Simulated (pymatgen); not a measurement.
# Neutron powder lines of LaCo₉Si₄

LaCo₉Si₄ (space group I4/mcm, No. 140); a = 7.720 Å and c = 11.609 Å (computed by DFT). The neutron powder pattern was calculated from the crystal structure from 10° to 60° for neutrons of 1.909 Å (kinematic theory, the nuclei alone scatter, B factors of 0.8 to 1.5 Å²). Lines under 1 % of the strongest are left out.

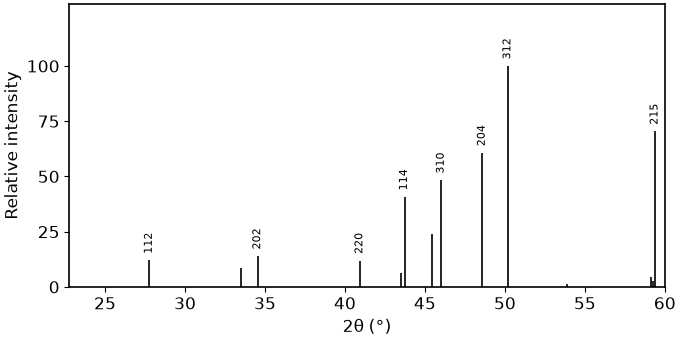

The highest line, (312), stands at 2θ = 50.19° (d = 2.250 Å). The next strongest, (215) at 59.39°, reaches 70 % of it. (312) gathers 16 equivalent planes, which helps it to its height in a powder. For every line h + k + l is even: the cell is body-centred, and the other reflections cancel. Six lines reach a fifth of the strongest: (114), (222), (310), (204), (312) and (215).

The nine strongest lines:

| 2θ (°) | d (Å) | hkl | planes | relative intensity |
| --- | --- | --- | --- | --- |
| 27.78 | 3.977 | 112 | 8 | 12 |
| 34.55 | 3.214 | 202 | 8 | 14 |
| 40.94 | 2.729 | 220 | 4 | 12 |
| 43.73 | 2.563 | 114 | 8 | 41 |
| 45.47 | 2.470 | 222 | 8 | 24 |
| 46.03 | 2.441 | 310 | 8 | 48 |
| 48.59 | 2.320 | 204 | 8 | 61 |
| 50.19 | 2.250 | 312 | 16 | 100 |
| 59.39 | 1.927 | 215 | 16 | 70 |

The run (pymatgen, neutron powder pattern, LaCo9Si4) took 1.3 s on 1 thread of Arm Neoverse V2, shared host.
